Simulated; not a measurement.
# Infrared lines of K₂Se

K₂Se in the cubic space group Fm3̄m; a = 7.407 Å. Zone-centre modes computed with LDA by linear response (a plane-wave cutoff of 420 eV and 6 × 6 × 6 k-points). Each line is drawn with a width of 12 cm⁻¹, chosen for the plot; the lines are those of transverse modes, and the longitudinal ones of polar modes lie higher.

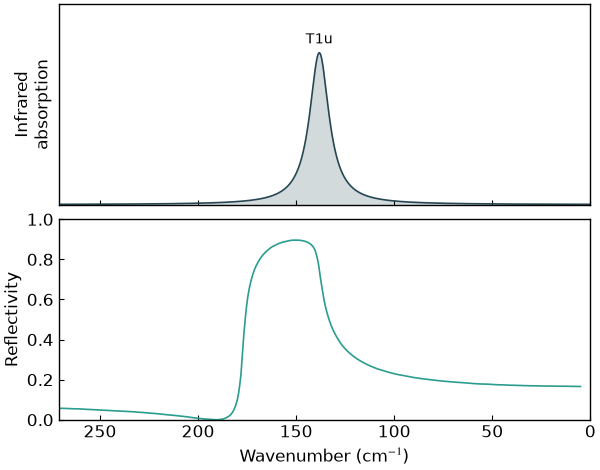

Of the 9 modes at the zone centre three are acoustic. The other 6 lie at two frequencies. Only the T1u mode at 138.2 cm⁻¹ shows in the infrared spectrum. The vibrations raise the dielectric constant from 3.44 (electrons alone) to 5.65. By the Lyddane–Sachs–Teller relation the longitudinal partner of the single infrared mode then lies at 177 cm⁻¹. More than 80 % of the light is reflected from about 140 to 170 cm⁻¹: the reststrahlen band. The reflectivity treats each mode as an oscillator whose damping is assumed to be 2 % of its frequency.

| frequency (cm⁻¹) | modes | symmetry | infrared (strongest = 100) |
| --- | --- | --- | --- |
| 130.5 | 3 | T2g | 0 |
| 138.2 | 3 | T1u | 100 |

Run time: 27 s on 4 threads of Arm Neoverse V2, shared host (DFPT phonons, LDA, K2Se, 3 atoms, k-mesh 6×6×6, cutoff 420 eV).
